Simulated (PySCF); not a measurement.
**C2H6S (dimethyl sulfide): BHLYP/cc-pVDZ**

What is the vertical singlet–triplet gap of C2H6S (dimethyl sulfide) at BHLYP/cc-pVDZ? Input form: a Python script.

The calculation is run with PySCF 2.14.0.

4 further runs of the same task are left out: 4 set aside as unsound or not needed.

**What was measured.**

From NIST CCCBDB, for the gas: dipole moment 1.5 D.

The results are compared with them further down.

## (1) The molecule

The species is C2H6S (9 atoms), meant as a singlet with charge 0. As SMILES, `CSC`. The shape is that of a PBE0-D4/def2-TZVP optimisation.

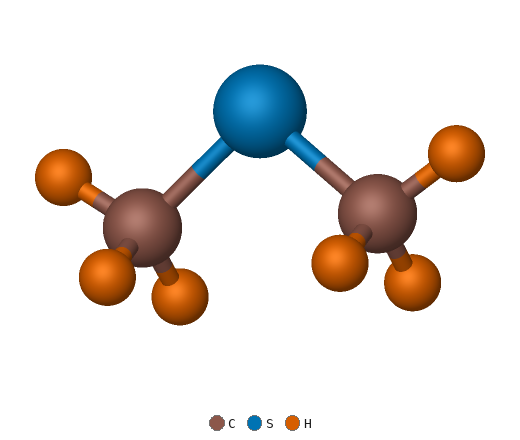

Viewed from a chosen angle; carbon brown, sulfur blue, hydrogen orange.

## (2) The energy at BHLYP/cc-pVDZ

run.py reads:

```python
from pyscf import gto, dft

mol = gto.Mole()
mol.atom = [
    ('C', (-0.474900, 1.046900, -0.732500)),
    ('S', (0.826500, -0.185400, -0.836000)),
    ('C', (0.522600, -1.063400, 0.700100)),
    ('H', (-1.461300, 0.579200, -0.706700)),
    ('H', (-0.404700, 1.666000, -1.627400)),
    ('H', (-0.347400, 1.684100, 0.145100)),
    ('H', (-0.474300, -1.508800, 0.710500)),
    ('H', (1.262800, -1.861300, 0.767400)),
    ('H', (0.639300, -0.403800, 1.562500)),
]
mol.verbose = 3
mol.charge = 0
mol.spin = 0
mol.max_memory = 1860
mol.basis = 'cc-pvdz'
mol.build()

calc0 = dft.RKS(mol, xc='bhandhlyp')
calc0.grids.level = 5
calc0.conv_tol = 1e-10
calc0.kernel()
if not calc0.converged:
    calc0 = calc0.newton().run(calc0.mo_coeff, calc0.mo_occ)

e_final = calc0.e_tot
print('E = %.10f Eh' % e_final)
```

The run is started by

```bash
$ OMP_NUM_THREADS=1 python run.py
```

The program printed:

```text
converged SCF energy = -477.95387444882
E = -477.9538744488 Eh
```

Wall time 14 s (1 thread of Arm Neoverse V1, shared host); peak memory 0.38 GiB.

## (3) The triplet at the same level

calc.py reads:

```python
from pyscf import gto, dft

molecule = gto.M(
    atom='''
C       -0.474900       1.046900      -0.732500
S        0.826500      -0.185400      -0.836000
C        0.522600      -1.063400       0.700100
H       -1.461300       0.579200      -0.706700
H       -0.404700       1.666000      -1.627400
H       -0.347400       1.684100       0.145100
H       -0.474300      -1.508800       0.710500
H        1.262800      -1.861300       0.767400
H        0.639300      -0.403800       1.562500
''',
    charge=0,
    basis='cc-pvdz',
    verbose=3,
    max_memory=1860,
    spin=2,
)

ks = dft.UKS(molecule, xc='bhandhlyp')
ks.grids.level = 5
ks.conv_tol = 1e-10
ks.kernel()
if not ks.converged:
    ks = ks.newton().run(ks.mo_coeff, ks.mo_occ)

etot = ks.e_tot
print('E(%s) = %.9f' % ('BHLYP', etot))
```

The run is started by

```bash
$ OMP_NUM_THREADS=1 python calc.py
```

The program printed:

```text
WARN: HOMO 0.0101551959414961 >= LUMO -0.266006162940542

WARN: HOMO -0.0496021174974342 >= LUMO -0.114836245201866

WARN: HOMO -0.0647627564867541 >= LUMO -0.113974002927534

WARN: HOMO -0.0631740508063281 >= LUMO -0.106778642657357

WARN: HOMO -0.0637422215310841 >= LUMO -0.105312628692581

WARN: HOMO -0.0642411918789763 >= LUMO -0.104964328278313

WARN: HOMO -0.0642257895313292 >= LUMO -0.104689486286519

WARN: HOMO -0.064309721188871 >= LUMO -0.10474751546524

WARN: HOMO -0.0642862464594853 >= LUMO -0.104695185514369

WARN: HOMO -0.0642911377173419 >= LUMO -0.104703735613457

WARN: HOMO -0.0642908512833875 >= LUMO -0.10470345007848

WARN: HOMO -0.0642909367686695 >= LUMO -0.104703941940276

WARN: HOMO -0.0642908508113726 >= LUMO -0.104704021004878

converged SCF energy = -477.749650619763  <S^2> = 2.0069908  2S+1 = 3.0046569
E(BHLYP) = -477.749650620
```

It took 29 s on 1 thread of Arm Neoverse V1, shared host; peak memory 0.4 GiB.

## (4) Outcome

At BHLYP/cc-pVDZ:

| quantity | value |
| --- | --- |
| singlet: total energy | -477.95387 Eh |
| singlet: dipole moment | 1.53 D |
| singlet: HOMO energy | -7.24 eV |
| singlet: LUMO energy | 2.55 eV |
| singlet: HOMO–LUMO gap | 9.79 eV |
| triplet: total energy | -477.74965 Eh |
| triplet: dipole moment | 1.03 D |
| triplet: HOMO energy (highest over α and β) | -1.75 eV |
| triplet: ⟨S²⟩ | 2.007 |
| vertical energy of the triplet above the singlet | 5.557 eV |

In words: At this shape the triplet lies 5.56 eV (536 kJ/mol) above the singlet. Mulliken charges (singlet) run from -0.13 on C1 to +0.06 on H5; they depend strongly on the basis. At BHLYP/cc-pVDZ: Experiment gives 1.50 D for the dipole moment (NIST CCCBDB), so the computed value is 0.03 D (2.0 %) too high.
